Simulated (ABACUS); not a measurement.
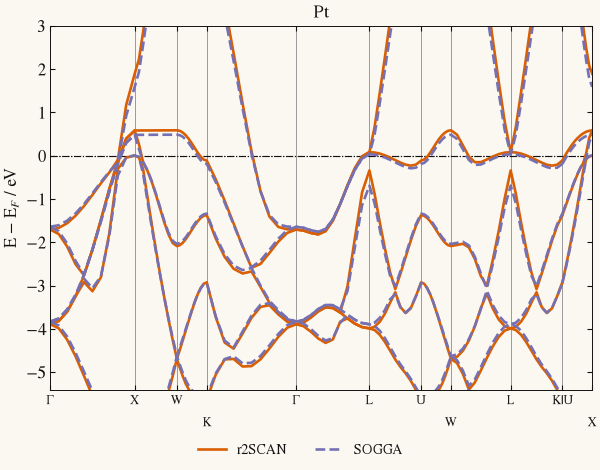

Band structures of fcc Pt, space group Fm-3m, 1 atom in the primitive cell (cubic a = 3.922 Å), by two methods on the same cell. Each is counted from its own Fermi level.

Q: How do the methods compare?

A: Both give a metal. Levels within 1 eV of the Fermi level differ by 0.08 eV on average and by 0.35 eV at most (at L).

Settings. r2SCAN: SG15 ONCV 1.2 PBE, no spin polarisation, no spin-orbit coupling, 1320 eV cutoff, Fermi-Dirac smearing of 0.05 eV (ABACUS 3.10.1). SOGGA: PseudoDojo NC SR 0.4.1 PBEsol standard, no spin polarisation, no spin-orbit coupling, 1143 eV cutoff, Fermi-Dirac smearing of 0.05 eV (ABACUS).

The density is read from an earlier self-consistent run, whose mesh may be coarse. The potentials were made for another functional. Spin-orbit coupling is left out, which matters for Pt.

Timing: of two timed runs behind this, the shorter needed 2.5 s of wall time and the longer 31 s, on 4 MPI ranks of Intel Xeon Platinum 8259CL (Skylake/Cascade Lake) or Intel Xeon Platinum 8488C (Sapphire Rapids). The hosts were shared with other jobs.
